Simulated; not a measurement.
# ZnS2: a test of stability by relaxation, part 2 of 3

The task, for ZnS2: relax the cell and break the symmetry and see whether a relaxation comes back.

DFT PBEsol, scalar-relativistic, plane waves, PAW. Earlier steps stand in the parts before.

**3. Relaxing cell and atoms**

input.yaml

```yaml
crystal:
  lattice:
    - [5.94543046, 0.0, 0.0]
    - [0.0, 5.94543046, 0.0]
    - [0.0, 0.0, 5.94543046]
  atoms:
    - { symbol: Zn, position: [0.5, 0.5, 0.0] }
    - { symbol: Zn, position: [0.5, 0.0, 0.5] }
    - { symbol: Zn, position: [0.0, 0.5, 0.5] }
    - { symbol: Zn, position: [0.0, 0.0, 0.0] }
    - { symbol: S, position: [0.10024639, 0.89975361, 0.39975361] }
    - { symbol: S, position: [0.89975361, 0.39975361, 0.10024639] }
    - { symbol: S, position: [0.39975361, 0.10024639, 0.89975361] }
    - { symbol: S, position: [0.60024639, 0.60024639, 0.60024639] }
    - { symbol: S, position: [0.89975361, 0.10024639, 0.60024639] }
    - { symbol: S, position: [0.10024639, 0.60024639, 0.89975361] }
    - { symbol: S, position: [0.60024639, 0.89975361, 0.10024639] }
    - { symbol: S, position: [0.39975361, 0.39975361, 0.39975361] }
basis:
  ecutwfc: 420
kpoints:
  mp_grid: { grid: [6, 6, 6] }
hamiltonian:
  xc: pbesol
scf:
  occupations: { method: gaussian, width: 0.02 }
output:
  forces: true
  stress: true
  eigenvalues: true
relax:
  adjacent_minimum: "off"
  f_tol: 0.005
  max_steps: 80
  cell: { stress_tol: 0.05 }
```

Run with:

```sh
$ dft run input.yaml --threads 2 --pin off --max-ram 5120MiB --backend cpu --events-out ev --progress --plain --runs-dir out
```

What it wrote:

```text
Warning: RAYON_NUM_THREADS=2 ignored (pool sized by the plan → 2); use --threads N
Engine: dft, aarch64-unknown-linux-gnu
Pseudopotentials: kind: paw
Pseudopotential: Zn, paw, valence charge 12, recommended cutoff 420 eV (normal), Zn.paw
Pseudopotential: S, paw, valence charge 6, recommended cutoff 420 eV (normal), S.paw
Functional definition: PBEsol
  exchange = pbesol_x
  correlation = pbesol_c
Crystal: 12 atoms, lattice volume = 210.160 Å³
Basis set: ecut = 420 eV, 4067 PW (Γ), exchange–correlation on 80×80×80 points (8 copies of the dense FFT grid, shifted against one another)
Bands: 60, of which v1, the nominal top of the filled ones, is band 48 counted from 1 (47 counted from 0)
Symmetry: 24 space group operations
Space group: Pa-3 (ITA 205), of the structure as read, at distance tolerance 5.9e-5 Å
k-points: 24 of 216
Non-local potential: Zn, projectors of the file, l = 0: 2, l = 1: 2, l = 2: 3, l = 3: 1
Non-local potential: S, projectors of the file, l = 0: 2, l = 1: 2, l = 2: 2
PAW form: soft (Blöchl's): semilocal exchange-correlation on the pseudo side does not see the compensation charge
PAW frozen core: Zn, regenerated for the run's functional, and the local potential with it (the file was generated under x = pbe(κ = 0.804, μ = 0.2195149727645171), c = pbe(β = 0.06672455060314922))
PAW frozen core: S, regenerated for the run's functional, and the local potential with it (the file was generated under x = pbe(κ = 0.804, μ = 0.2195149727645171), c = pbe(β = 0.06672455060314922))
PAW one-centre angular grid: Zn, 590 points (default); XC on 64 Gauss nodes
PAW one-centre angular grid: S, 110 points (default); XC on 64 Gauss nodes
Initial density: superposition of atomic densities (neutral atoms: chi_scale 0, normalization atom), corrected by the library's trained network
Initial wavefunctions: pseudopotential atomic-orbital guess
Functional: x = pbesol(κ = 0.804, μ = 0.12345679012345678), c = pbesol(β = 0.046)
SCF iter   1: F=—  HF=-20207.969299 eV  |F-HF|=—  |Δ(HF+E_count)|=         —  Δρ=5.82e-3  dr2=8.20e-2  ethr=1.77e-3  ⟨swp⟩=8.7  Hψ=6566  notcnv=0  defer=3
preconditioner: auto → Resta (q_TF=auto, 2.394 Å⁻¹)  ε∞=7.1  [insulator: Δε(μ)=1.367 eV  Ē_g=10.154 eV  σ=0.020 eV  W_gap=1.00  n_scr=56 (ndim 8)  ℏωp=25.1 eV  f_vac=0.000  D(μ)=0.00/eV (n_scr^D=0)  ε∞_Penn≈7.1]
SCF iter   2: F=—  HF=-20207.949538 eV  |F-HF|=—  |Δ(HF+E_count)|=   1.98e-2  Δρ=2.67e-3  dr2=2.01e-2  ethr=8.54e-5  ⟨swp⟩=3.0  Hψ=2937  notcnv=0  defer=127
SCF iter   3: F=—  HF=-20207.946240 eV  |F-HF|=—  |Δ(HF+E_count)|=   3.30e-3  Δρ=1.54e-3  dr2=3.24e-3  ethr=2.09e-5  ⟨swp⟩=2.1  Hψ=2534  notcnv=0  defer=127
SCF iter   4: F=—  HF=-20207.944583 eV  |F-HF|=—  |Δ(HF+E_count)|=   1.66e-3  Δρ=3.97e-4  dr2=3.01e-4  ethr=3.38e-6  ⟨swp⟩=2.0  Hψ=2355  notcnv=0  defer=127
SCF iter   5: F=—  HF=-20207.944685 eV  |F-HF|=—  |Δ(HF+E_count)|=   1.03e-4  Δρ=8.07e-5  dr2=1.49e-5  ethr=3.14e-7  ⟨swp⟩=2.9  Hψ=2657  notcnv=0  defer=127
SCF iter   6: F=—  HF=-20207.945478 eV  |F-HF|=—  |Δ(HF+E_count)|=   7.93e-4  Δρ=2.76e-5  dr2=9.86e-7  ethr=1.55e-8  ⟨swp⟩=2.1  Hψ=2253  notcnv=0  defer=127
SCF iter   7: F=-20207.945479 eV  HF=-20207.945479 eV  |F-HF|=1.84e-8  |Δ(HF+E_count)|=   8.24e-7  Δρ=3.52e-6  dr2=2.76e-8  ethr=1.04e-10  ⟨swp⟩=9.0  Hψ=7253  notcnv=0
SCF 1 converged in 7 iterations: F = -20207.945479 eV  dr2 = 2.76e-8
relax step   1: F+E_penalty+E_count = -20207.94547922 eV  Δ(F+E_penalty+E_count) = +0.000e0 eV  max|allowed force component| = 1.485e-1 eV/Å  Δτ_max = 0.0000 Å  P = -1.828 GPa  Ω = 210.160 Å³  (7 SCF iters, dr2 threshold 1.00e-7 eV, accepted)
Crystal: 12 atoms, lattice volume = 205.200 Å³
Basis set: ecut = 420 eV, 3959 PW (Γ), exchange–correlation on 80×80×80 points (8 copies of the dense FFT grid, shifted against one another)
Initial density: handed on by an earlier stage of this run
Initial wavefunctions: those handed on with the density
iter 1 solved again at ethr=3.81e-6 eV; its pass at ethr=3.10e-3 eV (dr2=3.66e-3 eV) is discarded
SCF iter   1: F=—  HF=-20207.996345 eV  |F-HF|=—  |Δ(HF+E_count)|=         —  Δρ=1.45e-3  dr2=3.86e-3  ethr=3.81e-6  ⟨swp⟩=3.3  Hψ=6621  notcnv=0
preconditioner: auto → Resta (q_TF=auto, 2.404 Å⁻¹)  ε∞=7.1  [insulator: Δε(μ)=1.421 eV  Ē_g=10.254 eV  σ=0.020 eV  W_gap=1.00  n_scr=56 (ndim 8)  ℏωp=25.4 eV  f_vac=0.000  D(μ)=0.00/eV (n_scr^D=0)  ε∞_Penn≈7.1]
SCF iter   2: F=—  HF=-20207.995583 eV  |F-HF|=—  |Δ(HF+E_count)|=   7.62e-4  Δρ=8.38e-4  dr2=1.15e-3  ethr=3.81e-6  ⟨swp⟩=2.0  Hψ=2184  notcnv=0
SCF iter   3: F=—  HF=-20207.996126 eV  |F-HF|=—  |Δ(HF+E_count)|=   5.43e-4  Δρ=3.89e-4  dr2=2.53e-4  ethr=1.19e-6  ⟨swp⟩=2.0  Hψ=2229  notcnv=0
SCF iter   4: F=—  HF=-20207.995978 eV  |F-HF|=—  |Δ(HF+E_count)|=   1.48e-4  Δρ=1.18e-4  dr2=2.76e-5  ethr=2.63e-7  ⟨swp⟩=2.0  Hψ=2392  notcnv=0
SCF iter   5: F=-20207.995980 eV  HF=-20207.995979 eV  |F-HF|=7.54e-7  |Δ(HF+E_count)|=   1.73e-6  Δρ=2.33e-5  dr2=9.12e-7  ethr=1.25e-9  ⟨swp⟩=5.1  Hψ=6911  notcnv=0
SCF 2 converged in 5 iterations: F = -20207.995980 eV  dr2 = 9.12e-7
relax step   2: F+E_penalty+E_count = -20207.99597999 eV  Δ(F+E_penalty+E_count) = -5.050e-2 eV  max|allowed force component| = 4.336e-2 eV/Å  Δτ_max = 0.0118 Å  P = -0.278 GPa  Ω = 205.200 Å³  energy of the carried Pulay correction = +1.567e-3 eV  (5 SCF iters, dr2 threshold 1.20e-6 eV, accepted)
Crystal: 12 atoms, lattice volume = 204.157 Å³
Basis set: ecut = 420 eV, 3911 PW (Γ), exchange–correlation on 80×80×80 points (8 copies of the dense FFT grid, shifted against one another)
iter 1 solved again at ethr=2.46e-7 eV; its pass at ethr=3.10e-3 eV (dr2=2.36e-4 eV) is discarded
SCF iter   1: F=—  HF=-20207.997708 eV  |F-HF|=—  |Δ(HF+E_count)|=         —  Δρ=3.79e-4  dr2=2.54e-4  ethr=2.46e-7  ⟨swp⟩=3.1  Hψ=5719  notcnv=0
preconditioner: auto → Resta (q_TF=auto, 2.406 Å⁻¹)  ε∞=7.2  [insulator: Δε(μ)=1.415 eV  Ē_g=10.257 eV  σ=0.020 eV  W_gap=1.00  n_scr=56 (ndim 8)  ℏωp=25.5 eV  f_vac=0.000  D(μ)=0.00/eV (n_scr^D=0)  ε∞_Penn≈7.2]
SCF iter   2: F=—  HF=-20207.997662 eV  |F-HF|=—  |Δ(HF+E_count)|=   4.59e-5  Δρ=2.11e-4  dr2=7.11e-5  ethr=2.46e-7  ⟨swp⟩=2.0  Hψ=2021  notcnv=0
SCF iter   3: F=—  HF=-20207.998262 eV  |F-HF|=—  |Δ(HF+E_count)|=   6.00e-4  Δρ=7.46e-5  dr2=1.01e-5  ethr=7.40e-8  ⟨swp⟩=2.0  Hψ=2358  notcnv=0
SCF iter   4: F=—  HF=-20207.998258 eV  |F-HF|=—  |Δ(HF+E_count)|=   4.55e-6  Δρ=3.31e-5  dr2=1.91e-6  ethr=1.05e-8  ⟨swp⟩=2.0  Hψ=2396  notcnv=0
SCF iter   5: F=-20207.998258 eV  HF=-20207.998258 eV  |F-HF|=4.42e-8  |Δ(HF+E_count)|=   3.94e-8  Δρ=7.45e-6  dr2=1.12e-7  ethr=2.01e-10  ⟨swp⟩=5.2  Hψ=6621  notcnv=0
SCF 3 converged in 5 iterations: F = -20207.998258 eV  dr2 = 1.12e-7
relax step   3: F+E_penalty+E_count = -20207.99825784 eV  Δ(F+E_penalty+E_count) = -2.278e-3 eV  max|allowed force component| = 3.186e-3 eV/Å  Δτ_max = 0.0036 Å  P = +0.038 GPa  Ω = 204.157 Å³  energy of the carried Pulay correction = +1.902e-3 eV  (5 SCF iters, dr2 threshold 1.93e-7 eV, accepted)
Initial wavefunctions: pseudopotential atomic-orbital guess (no wavefunctions were taken with the density)
iter 1 solved again at ethr=1.86e-7 eV; its pass at ethr=3.10e-3 eV (dr2=1.79e-4 eV) is discarded
SCF iter   1: F=—  HF=-20207.995812 eV  |F-HF|=—  |Δ(HF+E_count)|=         —  Δρ=4.00e-5  dr2=1.05e-6  ethr=1.86e-7  ⟨swp⟩=3.2  Hψ=10447  notcnv=0
preconditioner: auto → Resta (q_TF=auto, 2.406 Å⁻¹)  ε∞=7.2  [insulator: Δε(μ)=1.414 eV  Ē_g=10.255 eV  σ=0.020 eV  W_gap=1.00  n_scr=56 (ndim 8)  ℏωp=25.5 eV  f_vac=0.000  D(μ)=0.00/eV (n_scr^D=0)  ε∞_Penn≈7.2]
SCF iter   2: F=—  HF=-20207.996419 eV  |F-HF|=—  |Δ(HF+E_count)|=   6.07e-4  Δρ=5.67e-5  dr2=3.24e-6  ethr=1.09e-9  ⟨swp⟩=2.0  Hψ=2400  notcnv=0
SCF iter   3: F=—  HF=-20207.996419 eV  |F-HF|=—  |Δ(HF+E_count)|=   1.32e-7  Δρ=1.10e-5  dr2=1.03e-7  ethr=1.09e-9  ⟨swp⟩=2.0  Hψ=2392  notcnv=0
SCF iter   4: F=—  HF=-20207.996418 eV  |F-HF|=—  |Δ(HF+E_count)|=   2.21e-7  Δρ=2.08e-6  dr2=3.00e-9  ethr=1.07e-10  ⟨swp⟩=2.0  Hψ=2404  notcnv=0
SCF iter   5: F=—  HF=-20207.996419 eV  |F-HF|=—  |Δ(HF+E_count)|=   1.79e-8  Δρ=4.53e-7  dr2=4.13e-10  ethr=3.12e-12  ⟨swp⟩=2.0  Hψ=2453  notcnv=0
SCF iter   6: F=-20207.996419 eV  HF=-20207.996419 eV  |F-HF|=2.18e-11  |Δ(HF+E_count)|=  2.84e-10  Δρ=1.23e-7  dr2=3.97e-11  ethr=1.00e-12  ⟨swp⟩=4.2  Hψ=4991  notcnv=0
SCF 4 converged in 6 iterations: F = -20207.996419 eV  dr2 = 3.97e-11
relax step   4: F+E_penalty+E_count = -20207.99641851 eV  Δ(F+E_penalty+E_count) = +1.839e-3 eV  max|allowed force component| = 3.175e-3 eV/Å  Δτ_max = 0.0000 Å  P = +0.037 GPa  Ω = 204.157 Å³  stress off target by 3.68e-2 GPa  SCF on the basis re-selected at this cell (its energy is not comparable with the rows above)  (6 SCF iters)
basis re-selected at this cell: Δ(F+E_penalty+E_count) = +1.839e-3 eV, ΔP = -0.002 GPa vs the last step (what re-selecting the basis moved, of the pressure what is left beyond the Pulay correction that the steps carried, after the strain that the cell walked since its last selection, with what the two solves' SCF thresholds leave and, on support functions, any second-order correction that the steps lacked; it is no measure of the basis error at this ecutwfc). This SCF's stress stands 3.68e-2 GPa from its target on what of the cell is left free (relax.cell.stress_tol is 5.00e-2 GPa) and its largest allowed force component is 3.18e-3 eV/Å (relax.f_tol is 5.00e-3 eV/Å): within both
SCF converged after 6 iterations
Free energy (F): -20207.996419 eV
Harris-Foulkes:  -20207.996419 eV  (|F-HF|=2.18e-11)
Internal energy: -20207.996419 eV  (E = F + TS)
E sigma→0 (E₀):  -20207.996419 eV
Fermi energy:    9.208890 eV
--- Per-component energies (eV) ---
  E_band       = 168.853808
  E_kinetic    = 1381.749700
  E_local      = -8076.008131  (includes V_loc(G=0)·N_el)
  E_nonlocal   = 2699.807367
  E_hartree    = 3355.276233
  E_xc         = -1311.392467
  E_vxc        = -909.094589  (∫ρ·V_xc dr)
  E_paw        = -11844.939918  (= ΣΔE_a)
  E_vpaw       = -1638.151337  (= ΣTr[D̂ρ^β])
  E_aug_tail   = -0.001478  (compensation charges beyond the density's cutoff)
  E_ewald      = -6416.172739
  E_core_change = 3.685014  (= ΣΔE_core)
  E_smearing   = -0.000000  (= −TS)
  E_closure    = -0.000000  (closes the sum)
  Σ components = -20207.996419   (vs F -20207.996419, Δ=0.00e0)
--- Forces (eV/Å), atoms counted from 1 ---
  atom   1  Zn    -0.00000000    -0.00000000     0.00000000
  atom   2  Zn    -0.00000000     0.00000000     0.00000000
  atom   3  Zn    -0.00000000    -0.00000000    -0.00000000
  atom   4  Zn     0.00000000     0.00000000     0.00000000
  atom   5  S      0.00317517    -0.00317517    -0.00317517
  atom   6  S     -0.00317517    -0.00317517     0.00317517
  atom   7  S     -0.00317517     0.00317517    -0.00317517
  atom   8  S      0.00317517     0.00317517     0.00317517
  atom   9  S     -0.00317517     0.00317517     0.00317517
  atom  10  S      0.00317517     0.00317517    -0.00317517
  atom  11  S      0.00317517    -0.00317517     0.00317517
  atom  12  S     -0.00317517    -0.00317517    -0.00317517
  max |Σ_I F_I| component: 9.97e-18 eV/Å
--- Stress (GPa, compression-positive) ---
        0.036809      -0.000000       0.000000
       -0.000000       0.036809      -0.000000
        0.000000      -0.000000       0.036809
  P = ⅓ Tr σ = 0.0368 GPa (0.368 kbar)
--- Band table (eV; the first three rows and the last of 24) ---
  k-point 0: bands = ["-7.8592", "-6.7082", "-6.7082", "-6.7082", "-3.3075", "-3.3075", "-3.3075", "-2.5830", "1.0452", "1.0452", "1.0452", "1.3638", "1.3638", "1.3638", "1.3762", "1.3762", "1.6621", "1.6621", "1.6621", "1.7465", "1.7486", "1.7486", "1.7609", "1.7609", "1.7609", "1.7944", "1.7944", "1.7944", "2.3678", "2.6429", "2.6429", "2.6429", "2.7899", "2.7899", "2.7899", "3.3890", "3.3890", "4.2234", "4.2234", "4.2234", "4.8871", "4.8871", "4.8871", "7.7382", "7.7382", "7.7382", "8.5020", "8.5020", "9.9736", "10.9671", "11.2515", "11.2515", "11.2515", "13.3732", "13.3732", "13.3732", "13.5519", "13.5519", "13.5519", "14.7964"]
  k-point 1: bands = ["-7.7942", "-6.8007", "-6.6980", "-6.6977", "-3.3041", "-3.2997", "-3.2881", "-2.6732", "1.0542", "1.0793", "1.0976", "1.3560", "1.3619", "1.3732", "1.3791", "1.3866", "1.6404", "1.6406", "1.6413", "1.6856", "1.7136", "1.7377", "1.7390", "1.7401", "1.7519", "1.7625", "1.7795", "1.7820", "2.1815", "2.1972", "2.3256", "2.5137", "2.8695", "3.1696", "3.3150", "3.4487", "3.7534", "3.9977", "4.4238", "4.6866", "4.7292", "5.0920", "5.1441", "7.6068", "7.6744", "7.8513", "7.9657", "8.4826", "10.1318", "10.4383", "11.0376", "11.0905", "11.5918", "12.7230", "13.0015", "13.3529", "13.6667", "13.6975", "13.8445", "14.2657"]
  k-point 2: bands = ["-7.6095", "-7.0397", "-6.6771", "-6.6766", "-3.2927", "-3.2854", "-3.2199", "-2.8783", "1.0649", "1.0993", "1.1410", "1.2584", "1.3579", "1.3859", "1.3997", "1.4662", "1.5460", "1.5676", "1.5858", "1.5935", "1.6659", "1.6720", "1.6924", "1.7069", "1.7573", "1.7577", "1.7591", "1.7611", "2.0459", "2.0477", "2.1487", "2.2261", "3.0454", "3.2567", "3.5633", "4.0434", "4.0914", "4.1967", "4.3285", "5.0048", "5.3855", "5.5514", "5.7698", "6.7402", "7.2719", "7.3199", "8.0769", "8.4084", "10.1724", "10.2906", "10.6107", "10.7134", "11.8445", "11.9530", "12.3462", "12.9919", "13.2308", "13.3712", "13.9627", "14.5584"]
  k-point 23: bands = ["-6.9201", "-6.9201", "-6.9201", "-6.9201", "-3.5584", "-3.5584", "-3.5584", "-3.5584", "0.9583", "0.9583", "0.9583", "0.9583", "1.2386", "1.2386", "1.2386", "1.2386", "1.6924", "1.6924", "1.6924", "1.6924", "1.7424", "1.7424", "1.7424", "1.7424", "1.7949", "1.7949", "1.7949", "1.7949", "2.8528", "2.8528", "2.8528", "2.8528", "3.4138", "3.4138", "3.4138", "3.4138", "5.9313", "5.9313", "5.9313", "5.9313", "5.9741", "5.9741", "5.9741", "5.9741", "6.0170", "6.0170", "6.0170", "6.0170", "10.3373", "10.3373", "10.3373", "10.3373", "11.7503", "11.7503", "11.7503", "11.7503", "13.1309", "13.1309", "13.1309", "13.1309"]
--- Relaxed structure (3 steps of the walk, 3 accepted, 1 SCFs on fresh bases) ---
  F+E_penalty+E_count = -20207.99641851 eV   max|allowed force component| = 3.175e-3 eV/Å   (the final SCF, on the basis selected at the relaxed cell)
  cell:  # Å, volume = 204.1566 Å³
    - [5.888271247892687, 7.19013845904568e-33, 4.81482486096809e-34]
    - [7.703719777548943e-33, 5.888271247892687, 0.0]
    - [5.135813185032629e-34, 0.0, 5.888271247892687]
  atoms:
    - { symbol: Zn, position: [0.5, 0.5, 1.823589023166382e-20] }
    - { symbol: Zn, position: [0.5, 9.72580812355404e-20, 0.5] }
    - { symbol: Zn, position: [9.117945115831898e-20, 0.5, 0.5] }
    - { symbol: Zn, position: [9.117945115831874e-20, 9.725808123554047e-20, 1.823589023166381e-20] }
    - { symbol: S, position: [0.1017467739659487, 0.8982532260340512, 0.39825322603405133] }
    - { symbol: S, position: [0.8982532260340512, 0.39825322603405133, 0.1017467739659487] }
    - { symbol: S, position: [0.39825322603405133, 0.1017467739659487, 0.8982532260340512] }
    - { symbol: S, position: [0.6017467739659487, 0.6017467739659487, 0.6017467739659487] }
    - { symbol: S, position: [0.8982532260340512, 0.1017467739659487, 0.6017467739659487] }
    - { symbol: S, position: [0.1017467739659487, 0.6017467739659487, 0.8982532260340512] }
    - { symbol: S, position: [0.6017467739659487, 0.8982532260340512, 0.1017467739659487] }
    - { symbol: S, position: [0.39825322603405133, 0.39825322603405133, 0.39825322603405133] }
```

It took 39 s on 2 threads of Arm Neoverse V2, shared host; peak memory 0.62 GiB.

Relaxation path:

| step | E - E(step 1) (eV/cell) | largest force component (eV/Å) | pressure (GPa) | volume (Å³) |
| --- | --- | --- | --- | --- |
| 1 | 0.0000 | 0.1485 | -1.83 | 210.16 |
| 2 | -0.0505 | 0.0434 | -0.28 | 205.20 |
| 3 | -0.0528 | 0.0032 | 0.04 | 204.16 |
| 4 | -0.0509 | 0.0032 | 0.04 | 204.16 |

Step 1 is the start. Step 4 repeats the geometry before it on a plane-wave basis chosen anew for that cell, so its energy need not be comparable with the rows above.

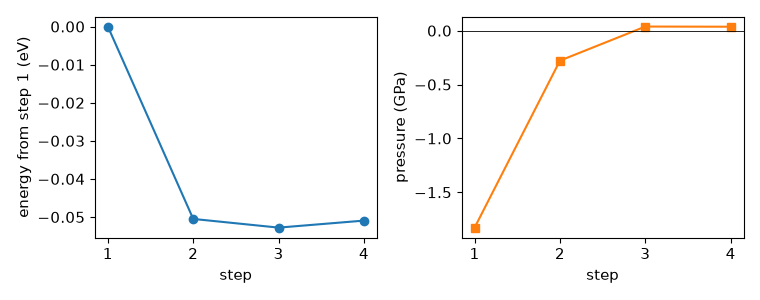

Energy and pressure along the relaxation.

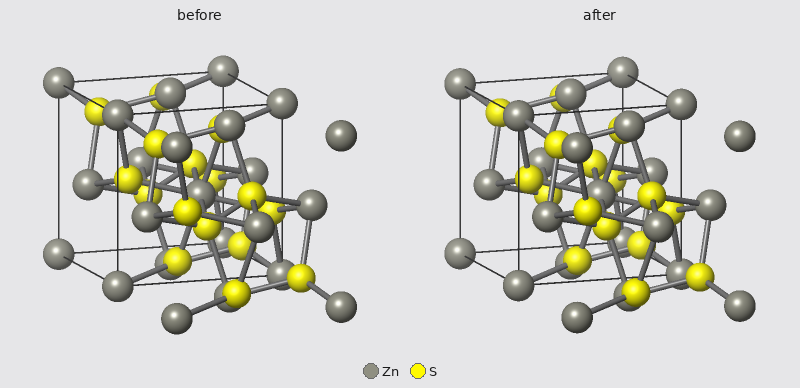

Before and after, at one scale. The change is too small to see at this scale.

|  | before | after | change |
| --- | --- | --- | --- |
| a (Å) | 5.945 | 5.888 | -1.0 % |
| b (Å) | 5.945 | 5.888 | -1.0 % |
| c (Å) | 5.945 | 5.888 | -1.0 % |
| volume (Å³/atom) | 17.51 | 17.01 | -2.9 % |
| shortest distance (Å) | 2.065 | 2.075 | +0.5 % |
| space group (0.01 Å) | Pa-3 | Pa-3 | same |

The run keeps the 24 symmetry operations of the start, so it could not have lowered the symmetry.

(Part 2 of 3 ends here.)
